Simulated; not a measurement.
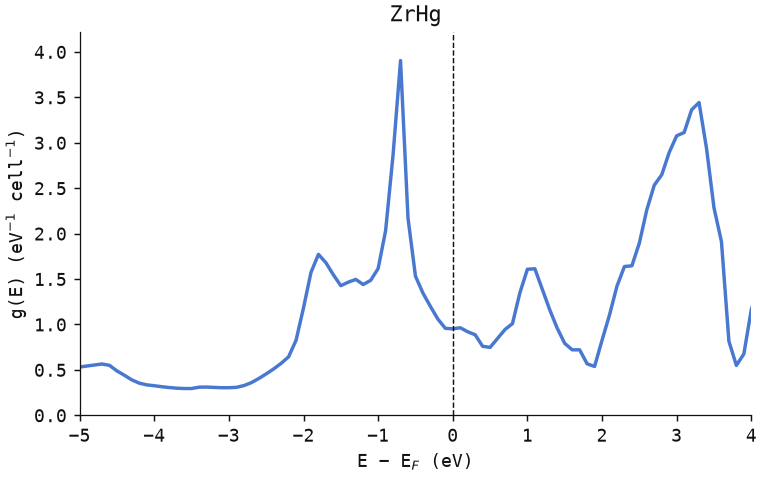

Density of states. Energies are counted from the Fermi level.

The material is ZrHg, space group P1, 2 atoms in the cell, atoms moved at random, drawn with an rms of 0.1 Å; a = 3.15 Å, b = 3.15 Å, c = 4.17 Å, α = 90.00°, β = 90.00°, γ = 90.00°.

Computed with an electronic-structure code: r2SCAN with D3(BJ) dispersion, Zr d U = 4.0 eV, all-electron LAPW, no spin polarisation, no spin-orbit coupling, 8×8×7 k mesh in the self-consistent step, Gaussian smearing of 0.05 eV.

Metal or insulator, and how many states lie at the Fermi level?

It is a metal. The density of states at the Fermi level is about 0.97 per eV and cell (mean within 0.25 eV), or 0.49 per atom.

The density of states comes from the program's own step for it, whose mesh and broadening can differ from those of the self-consistent step. U is the effective U less J, on atomic orbitals that reach past the spheres. Spin-orbit coupling is left out, which matters for Hg. The cell is at 7 GPa in this functional.

The run behind this (2 atoms in its input) took 3.6 min on one thread of Intel Xeon at 2.7 GHz, with a peak memory of 0.9 GiB. Command: `dft run input.yaml --threads 1 --pin off --max-ram 3072MiB --backend cpu --events-out ev --progress --plain --runs-dir out`. The host was shared with other jobs. The program was a development build.
